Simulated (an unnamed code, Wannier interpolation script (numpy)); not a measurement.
**ZrNb: cost and accuracy of the Hall conductivities**

Cheaper and tighter settings are run for ZrNb. Which results move, and what do they cost?

Method: PBE, plane waves, spinors with spin–orbit coupling; Wannier interpolation on the unnamed code's states.

## Step 1: Starting point

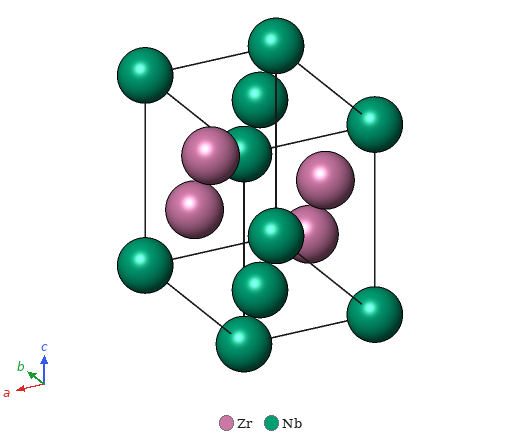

The cell as given, from a free direction (zirconium pink, niobium teal). This picture shows the conventional cell, with its axes. Some periodic images of atoms are drawn too.

The cell is taken from the Materials Project. The cell comes from a database of computed structures and need not be a phase that has been made.

## Step 2: The state with spin–orbit coupling, the unnamed code

Without spin–orbit coupling the spin Hall conductivity of a non-magnetic crystal vanishes, so the run uses two-component states. It also sets the energy scale for the windows of the Wannier step. A path through the zone is solved too, as a test for the model.

input.yaml reads:

```yaml
crystal:
  lattice:
    - [1.720188, -2.439556, 0.0]
    - [1.720188, 2.439556, 0.0]
    - [0.0, 0.0, 4.869488]
  atoms:
    - { symbol: Zr, position: [0.5, 0.5, 0.5] }
    - { symbol: Nb, position: [0.0, 0.0, 0.0] }
kpoints:
  mp_grid: { grid: [6, 6, 4] }
  band_path:
    path:
      - [0.0, 0.0, 0.0]
      - [-0.5, 0.5, 0.0]
      - [-0.3742997492, 0.6257002508, 0.0]
      - [0.3742997492, 0.3742997492, 0.0]
      - [0.0, 0.0, 0.0]
      - [0.0, 0.0, 0.5]
    npoints: 15
scf:
  occupations: { method: fermi_dirac, width: 0.05 }
  n_extra_bands: 29
  max_iter: 120
hamiltonian:
  xc: pbe
magnetization:
  noncollinear: true
  spin_orbit: true
output:
  write_bands: true
  eigenvalues: true
checkpoint:
  write: ck
```

Run with:

```bash
dft run input.yaml --threads 4 --pin off --max-ram 9216MiB --backend cpu --events-out ev --progress --plain --runs-dir out
```

Numbers of over 12 decimals in the logs are rounded to 6 here.

The program printed:

```text
scf.n_extra_bands = 29 over 25 filled bands (N_el = 25.0): the run solves 54 bands
Engine: dft, x86_64-unknown-linux-gnu
Pseudopotentials: kind: paw_fr
Pseudopotential: Zr, paw_fr, valence charge 12, recommended cutoff 420 eV (normal), Zr.paw#standard-fr
Pseudopotential: Nb, paw_fr, valence charge 13, recommended cutoff 420 eV (normal), Nb.paw#standard-fr
Functional definition: PBE
[...]
k-point 0: bands = [... 21 lower, 14.4798, 16.3357, 16.3357, 16.3863, 16.3863, 16.5134, 16.5134, 17.6225, ... 25 higher]
  k-point 1: bands = [... 21 lower, 14.6828, 16.1586, 16.1586, 16.1928, 16.1928, 16.6076, 16.6076, 16.8884, ... 25 higher]
  k-point 2: bands = [... 21 lower, 15.0318, 15.5413, 15.5413, 15.7024, 15.7024, 16.1542, 16.1542, 17.9242, ... 25 higher]
  k-point 38: bands = [... 21 lower, 14.1451, 14.3525, 14.3525, 16.3727, 16.3727, 17.0452, 17.0452, 17.2125, ... 25 higher]
[key lines of the parts left out:]
SCF converged after 9 iterations
Magnetization: |M| = 0.0000 μB,  M = (+0.0000, +0.0000, +0.0000) μB
Free energy (F): -8737.709739 eV
Fermi energy:    15.666285 eV
```

Wall time 9.8 s (4 threads of Intel Xeon Platinum 8488C (Sapphire Rapids), shared host); peak memory 0.63 GiB.

Read from the output:

* Fermi energy: 15.67 eV

The run, held to time reversal, converged; its Fermi energy lies at 15.67 eV on this program's zero.

## Step 3: Wannier functions

Hall sums need up to millions of k-points, far too many to solve directly. Wannier functions carry the Hamiltonian from a coarse mesh to any point. States in the frozen window are kept exactly on the mesh, and the wide outer window gives the s and p orbitals states to project on.

Trial orbitals: Zr 5s, Zr 5p, Zr 4d, Nb 5s, Nb 5p and Nb 4d (36 spinor functions). The windows are counted from the Fermi energy of the run before: outer to 33.3 eV above it, frozen to 2.0 eV.

input.yaml, the sections that differ from step 2:

```yaml
kpoints:
  mp_grid: { grid: [6, 6, 4] }
checkpoint:
  read: ck
output:
  wannier:
    kmesh: [4, 4, 3]
    projections:
      - { species: Zr, l: s, shell: 5 }
      - { species: Zr, l: p, shell: 5 }
      - { species: Zr, l: d, shell: 4 }
      - { species: Nb, l: s, shell: 5 }
      - { species: Nb, l: p, shell: 5 }
      - { species: Nb, l: d, shell: 4 }
    seedname: w
    disentanglement: { window: [9.89, 48.95], frozen_window: [9.89, 17.67] }
# crystal, scf, hamiltonian, magnetization: as in step 2
```

The program printed:

```text
Zr: the file doesn't list 5p, so it is added from the neutral free atom; the dataset's partial waves leave at most 3.6e-4 of an orbital's norm unspanned inside its sphere
Nb: the file doesn't list 5p, so it is added from the neutral free atom; the dataset's partial waves leave at most 1.7e-3 of an orbital's norm unspanned inside its sphere
[...]
Crystal: 2 atoms, lattice volume = 40.870 Å³
[...]
k-point 0: bands = [... 21 lower, 14.4797, 16.3356, 16.3356, 16.3863, 16.3863, 16.5134, 16.5134, 17.6225, ... 25 higher]
  k-point 1: bands = [... 21 lower, 14.6828, 16.1586, 16.1586, 16.1928, 16.1928, 16.6076, 16.6076, 16.8883, ... 25 higher]
  k-point 2: bands = [... 21 lower, 15.0318, 15.5413, 15.5413, 15.7024, 15.7024, 16.1542, 16.1542, 17.9242, ... 25 higher]
  k-point 38: bands = [... 21 lower, 14.1451, 14.3525, 14.3525, 16.3727, 16.3727, 17.0451, 17.0451, 17.2125, ... 25 higher]
[key lines of the parts left out:]
SCF converged after 3 iterations
Magnetization: |M| = 0.0000 μB,  M = (+0.0000, +0.0000, +0.0000) μB
Free energy (F): -8737.709739 eV
Fermi energy:    15.666269 eV
```

Elapsed: 14 s, on 4 threads; peak memory 0.84 GiB; 45 s of CPU time.

The run wrote the overlaps, projections and energies for the next step.

## Step 4: Interpolation on dense meshes

The spin Berry curvature peaks sharply where spin–orbit coupling splits states near the Fermi energy, so the sum is repeated on finer meshes, and a temperature smooths the occupation step.

A script picks the subspace from the projections, lowers the spread by a short descent, and takes spin and orbital operators from the orthonormalised projections. Pairs of states closer than 0.02 eV are damped in the spin and orbital sums (the key broadening serves the optics alone). Meshes are rounded to multiples of the Wannier mesh, and the results are averaged over the point group, which imposes its zeros and equalities. The tops of the windows are set anew from the energies on the Wannier mesh. The key l_leaves_out drops the listed p shells from the orbital operator. 

berry.in reads:

```
seed = w
model = projections
fermi_energy = 15.66628
temperature = 300
threads = 4
electrons = 9
meshes = 20 20 15  40 40 30  60 60 45
reduce_mesh = true
outer_window = 9.89 48.18
frozen_window = 9.89 17.67
subspace_iterations = 15
spread_steps = 150
start = atomic
l_leaves_out = 2 5  # p shells of the metals
broadening = 0.05
bands_file = bands.tsv
path = 0 0 0  -0.5 0.5 0  -0.37429975 0.62570025 0  0.37429975 0.37429975 0  0 0 0  0 0 0.5
check_window = 1.5
```

Run with:

```bash
python berry.py berry.in
```

The program printed:

```text
Wannier interpolation of Berry-phase quantities

 bands 86, functions 36, k-points 48 (4 4 3), neighbours 8
 states in the outer window: 62 to 68; frozen: 10 to 16
 subspace: Omega_I = 38.2473 A^2 after 15 iterations; least singular value of the projections 4.25e-02; spread descent 45 steps; share on the trial orbitals 0.9861
 total spread 62.1131 A^2
   n      centre (A)                     spread (A^2)
   1    1.7199    0.0000    2.4348     2.0271
   2    1.7203    0.0000    2.4348     2.0271
   3    1.7202    0.0000    2.4347     2.6376
   4    1.7202    0.0000    2.4347     2.6376
   5    1.7205    0.0000    2.4347     2.4979
   6    1.7201    0.0000    2.4347     2.4979
[...]
sums are averaged over 16 operations of the point group (8 with time reversal)
 Fermi level of the model for 9 electrons at 300 K: 15.6550 eV (-11 meV from the typed one)

 bands on the path within 1.5 eV of the Fermi level: miss against the run's own, r.m.s. 48.8 meV, largest 188 meV (1032 levels)
 model ready after 10 s

 anomalous Hall conductivity at the Fermi level (S/cm)
   mesh            T = 0: yz          zx          xy    |  T: yz          zx          xy       seconds   points summed
   20   20   15          0.0         0.0         0.0  |         0.0         0.0         0.0       4.5      6000
   40   40   30          0.0         0.0         0.0  |         0.0         0.0         0.0       6.6      8928
   60   60   45          0.0         0.0         0.0  |         0.0         0.0         0.0      17.4     24576
 mesh 20 20 15: spin Hall z:xy x:yz y:zx     -82.4    -153.9      72.4; orbital    3644.8    3359.5    3288.2; Nernst   0.000   0.000   0.000
 mesh 40 40 30: spin Hall z:xy x:yz y:zx     -43.6    -172.7     -24.9; orbital    3650.9    3509.2    3328.0; Nernst   0.000   0.000   0.000
 mesh 60 60 45: spin Hall z:xy x:yz y:zx     -39.1    -177.5     -31.5; orbital    3578.6    3359.3    3385.1; Nernst   0.000   0.000   0.000
 largest part removed by the averaging on the shifted mesh 20 20 15 (noise of model and mesh): ahc 0, shc 53, ohc 255

 at the Fermi level, T = 300 K: states below 8.998, density of states 3.693 /eV a cell
[...]
plasma energies xx yy zz (eV):    7.516    7.519    7.521
[...]
spin Hall conductivity ((hbar/e) S/cm); rows current, columns field
   x         0.0        0.0        0.0
             0.0        0.0     -177.5
             0.0      199.0        0.0
   y         0.0        0.0       37.1
             0.0        0.0        0.0
           -31.5        0.0        0.0
   z         0.0      -39.1        0.0
            40.6        0.0        0.0
             0.0        0.0        0.0
 orbital (atom-centred) Hall conductivity ((hbar/e) S/cm); rows current, columns field
   x         0.0        0.0        0.0
             0.0        0.0     3359.3
             0.0    -3639.1        0.0
   y         0.0        0.0    -3263.8
             0.0        0.0        0.0
          3385.1        0.0        0.0
   z         0.0     3578.6        0.0
         -4437.7        0.0        0.0
             0.0        0.0        0.0
[...]
done after 38 s
```

Run time: 39 s. Hardware: 4 threads; peak memory 0.28 GiB.

The model follows the run's bands within 1.5 eV of the Fermi energy to 49 meV r.m.s. and 188 meV at worst, inside the 50 and 400 meV that were set as limits.

On the meshes from coarse to fine the spin Hall component z:xy at 300 K reads -82, -44 and -39 (hbar/e) S/cm. The last step changes it by about 12 %, so the sum is not converged.

T = 300 K, mesh [60, 60, 45]. Table of spin Hall conductivity by shift of the Fermi energy, zero at the neutral filling; values in (hbar/e) S/cm:

```
shift of the Fermi energy (eV)   z:xy   x:yz   y:zx
                          -1.4    230    245    332
                          -1.2    412    337    391
                          -1.0   49.6   -6.7    270
                          -0.8   -156   -210   -175
                          -0.6   -196   -324   -370
                          -0.4   -187   -235   -291
                          -0.2   -364   -410   -389
                           0.0  -39.1   -177  -31.5
                           0.2   -139  -57.4    128
                           0.4   -429   -5.1    -47
                           0.6   -223  -43.3   -154
                           0.8   -422   -326   -388
                           1.0   -291   -311   -408
                           1.2   -226   -146   -271
                           1.4   -351   -260   -163
```

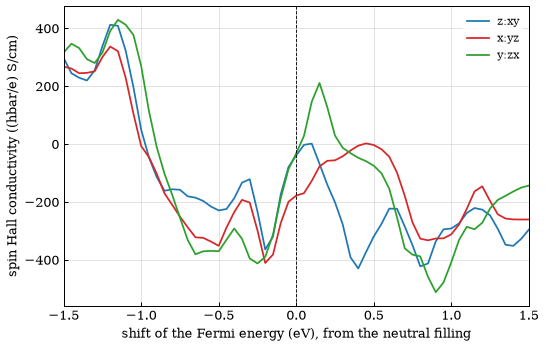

Spin Hall conductivity against shift of the Fermi energy.

## Step 5: SCF on spinors, the unnamed code

The chain is run anew with the self-consistent mesh, the Wannier mesh and the top of the frozen window raised together, so their effects aren't told apart.

input.yaml, the sections that differ from step 3:

```yaml
kpoints:
  mp_grid: { grid: [7, 7, 5] }
  band_path:
    path:
      - [0.0, 0.0, 0.0]
      - [-0.5, 0.5, 0.0]
      - [-0.3742997492, 0.6257002508, 0.0]
      - [0.3742997492, 0.3742997492, 0.0]
      - [0.0, 0.0, 0.0]
      - [0.0, 0.0, 0.5]
    npoints: 15
output:
  write_bands: true
  eigenvalues: true
checkpoint:
  write: ck
# crystal, scf, hamiltonian, magnetization: as in step 3
```

Run with:

```bash
dft run input.yaml --threads 4 --pin off --max-ram 9216MiB --backend cpu --events-out ev --progress --plain --runs-dir out
```

The program printed:

```text
[...]
Crystal: 2 atoms, lattice volume = 40.870 Å³
Basis set: ecut = 420 eV, 773 PW (Γ)
Bands: 54, of which v1, the nominal top of the filled ones, is band 25 counted from 1 (24 counted from 0)
Symmetry: 8 space group operations + 8 with time reversal
[...]
k-points: 48 of 245
Projection manifold: j_resolved (fully-relativistic pseudo-atomic orbitals)
[...]
k-point 0: bands = [... 21 lower, 14.4922, 16.3246, 16.3246, 16.3763, 16.3763, 16.4993, 16.4993, 17.6133, ... 25 higher]
  k-point 1: bands = [... 21 lower, 14.6276, 16.2425, 16.2425, 16.2849, 16.2849, 16.6939, 16.6939, 16.8449, ... 25 higher]
  k-point 2: bands = [... 21 lower, 14.9673, 15.6453, 15.6453, 15.7860, 15.7860, 16.2317, 16.2317, 17.6034, ... 25 higher]
  k-point 47: bands = [... 21 lower, 13.6723, 14.8200, 14.8200, 15.9640, 15.9640, 17.2361, 17.2361, 17.7963, ... 25 higher]
[key lines of the parts left out:]
SCF converged after 9 iterations
Magnetization: |M| = 0.0000 μB,  M = (+0.0000, +0.0000, +0.0000) μB
Free energy (F): -8737.725599 eV
Fermi energy:    15.600429 eV
```

Elapsed: 5.9 s, on 4 threads; peak memory 0.64 GiB; 22 s of CPU time.

Numbers from this step:

```yaml
fermi_energy: 15.60 eV
```

The run, held to time reversal, converged; its Fermi energy lies at 15.60 eV on this program's zero.

Against the run before, the free energy moves by -7.9 meV an atom.

## Step 6: Overlaps and projections

The Wannier step is made anew for this run.

Trial orbitals: Zr 5s, Zr 5p, Zr 4d, Nb 5s, Nb 5p and Nb 4d (36 spinor functions). The windows are counted from the Fermi energy of the run before: outer to 33.3 eV above it, frozen to 3.0 eV.

input.yaml, the sections that differ from step 5:

```yaml
kpoints:
  mp_grid: { grid: [7, 7, 5] }
checkpoint:
  read: ck
output:
  wannier:
    kmesh: [5, 5, 3]
    projections:
      - { species: Zr, l: s, shell: 5 }
      - { species: Zr, l: p, shell: 5 }
      - { species: Zr, l: d, shell: 4 }
      - { species: Nb, l: s, shell: 5 }
      - { species: Nb, l: p, shell: 5 }
      - { species: Nb, l: d, shell: 4 }
    seedname: w
    disentanglement:
      window: [9.89, 48.89]
      frozen_window: [9.89, 18.6]
      conv_tol: 1.0e-07
      mix: 1.0
    minimise: true
    conv_tol: 1.0e-05
    max_iter: 1500
    write_tb: true
# crystal, scf, hamiltonian, magnetization: as in step 5
```

The program printed:

```text
[...]
Crystal: 2 atoms, lattice volume = 40.870 Å³
Basis set: ecut = 420 eV, 773 PW (Γ)
Bands: 54, of which v1, the nominal top of the filled ones, is band 25 counted from 1 (24 counted from 0)
Symmetry: 8 space group operations + 8 with time reversal
[...]
k-points: 48 of 245
Projection manifold: j_resolved (fully-relativistic pseudo-atomic orbitals)
[...]
WARN: <dir> 654 periodic images of 630 elements of H(R) lie 4.88e-4 to 1.95e-3 Å beyond their element's nearest image, near the 9.77e-4 Å window within which an element is shared among its images; whether they share it moves the interpolated H(k) by 1.4e-2 eV (Frobenius norm, root mean square over the Brillouin zone); at the model's own mesh points H(k) does not change
[key lines of the parts left out:]
SCF converged after 3 iterations
Magnetization: |M| = 0.0000 μB,  M = (+0.0000, +0.0000, +0.0000) μB
Free energy (F): -8737.725599 eV
Fermi energy:    15.600426 eV
```

It took 27 s on 4 threads; peak memory 0.96 GiB.

Read from the output:

```yaml
gauge_invariant_spread: 39.59 Å²
total_spread: 47.40 Å²
line_searches_of_the_spread: 47
subspace_iterations: 545
mean_miss_of_frozen_states_between_mesh_points: 0.009159 eV
```

## Step 7: Interpolation on dense meshes

The script again builds its own model from the overlaps and sums it.

berry.in reads:

```
seed = w
model = projections
fermi_energy = 15.60043
temperature = 300
threads = 4
electrons = 9
meshes = 20 20 12  40 40 24  65 65 39
reduce_mesh = true
outer_window = 9.89 47.89
frozen_window = 9.89 18.60
subspace_iterations = 15
spread_steps = 150
start = atomic
l_leaves_out = 2 5  # p shells of the metals
broadening = 0.2
bands_file = bands.tsv
path = 0 0 0  -0.5 0.5 0  -0.37429975 0.62570025 0  0.37429975 0.37429975 0  0 0 0  0 0 0.5
check_window = 1.5
```

Run with:

```bash
python berry.py berry.in
```

The program printed:

```text
Wannier interpolation of Berry-phase quantities

 bands 86, functions 36, k-points 75 (5 5 3), neighbours 8
 states in the outer window: 60 to 68; frozen: 10 to 18
 subspace: Omega_I = 40.3955 A^2 after 15 iterations; least singular value of the projections 4.25e-02; spread descent 150 steps; share on the trial orbitals 0.9882
 total spread 49.0117 A^2
   n      centre (A)                     spread (A^2)
   1    0.7691    0.0002    2.4345     1.5127
   2    2.6737   -0.0014    2.4358     1.5122
   3    1.7201    0.6692    3.0967     1.5274
   4    1.7200   -0.6697    1.7745     1.5268
   5    2.6714    0.0000    2.4346     1.5138
   6    0.7684   -0.0003    2.4353     1.5137
[...]
sums are averaged over 16 operations of the point group (8 with time reversal)
 Fermi level of the model for 9 electrons at 300 K: 15.6348 eV (+34 meV from the typed one)

 bands on the path within 1.5 eV of the Fermi level: miss against the run's own, r.m.s. 27.5 meV, largest 163 meV (1037 levels)
 model ready after 25 s

 anomalous Hall conductivity at the Fermi level (S/cm)
   mesh            T = 0: yz          zx          xy    |  T: yz          zx          xy       seconds   points summed
   20   20   12          0.0         0.0         0.0  |         0.0         0.0         0.0       3.9      4800
   40   40   24          0.0         0.0         0.0  |         0.0         0.0         0.0       7.1      7875
   65   65   39          0.0         0.0         0.0  |         0.0         0.0         0.0      22.2     25725
 mesh 20 20 12: spin Hall z:xy x:yz y:zx     -25.1    -155.4      -1.8; orbital    3282.6    3531.3    2573.6; Nernst   0.000   0.000   0.000
 mesh 40 40 24: spin Hall z:xy x:yz y:zx     -20.9    -150.3     -42.5; orbital    3310.0    3591.8    2831.0; Nernst   0.000   0.000   0.000
 mesh 65 65 39: spin Hall z:xy x:yz y:zx     -30.0    -132.8      11.2; orbital    3310.4    3542.7    3001.2; Nernst   0.000   0.000   0.000
 largest part removed by the averaging on the shifted mesh 20 20 12 (noise of model and mesh): ahc 15, shc 46, ohc 345

 at the Fermi level, T = 300 K: states below 8.998, density of states 3.993 /eV a cell
[...]
plasma energies xx yy zz (eV):    7.479    7.232    7.456
[...]
spin Hall conductivity ((hbar/e) S/cm); rows current, columns field
   x         0.0        0.0        0.0
             0.0        0.0     -132.8
             0.0      141.5        0.0
   y         0.0        0.0        2.1
             0.0        0.0        0.0
            11.2        0.0        0.0
   z         0.0      -30.0        0.0
            29.3        0.0        0.0
             0.0        0.0        0.0
 orbital (atom-centred) Hall conductivity ((hbar/e) S/cm); rows current, columns field
   x         0.0        0.0        0.0
             0.0        0.0     3542.7
             0.0    -3753.4        0.0
   y         0.0        0.0    -3513.6
             0.0        0.0        0.0
          3001.2        0.0        0.0
   z         0.0     3310.4        0.0
         -4935.2        0.0        0.0
             0.0        0.0        0.0
[...]
done after 58 s
```

Run time: 58 s. Hardware: 4 threads; peak memory 0.43 GiB.

Counting electrons on the dense mesh moves the Fermi energy by +34 meV from the typed one; the mesh and smearing of the self-consistent run and the miss of the model all enter. All sums of the script use the moved value.

The model follows the run's bands within 1.5 eV of the Fermi energy to 28 meV r.m.s. and 163 meV at worst, inside the 50 and 400 meV that were set as limits.

On the meshes from coarse to fine the spin Hall component z:xy at 300 K reads -25, -21 and -30 (hbar/e) S/cm. The last step changes it by about 30 %, so the sum is not converged.

[end of part 1 of 2]

[Logs and program files are shortened in this print: banners, set-up blocks, solver, clock and traceback lines can be left out without a mark of their own.]

[Logs are printed without paths, hosts, clocks, repeated set-up lines and the standing remarks that a program may print on its own settings, such as how far it seeks lower states.]

[Hosts, paths, dates, database ids (printed as entryN), source tags and the programs' standing remarks are cut or masked in the printed files.]

[Where a cell is said to come from a database of computed structures, the database is the Materials Project.]

[Lattice constants of own cells that a recipe calls measured were typed without a cited source.]
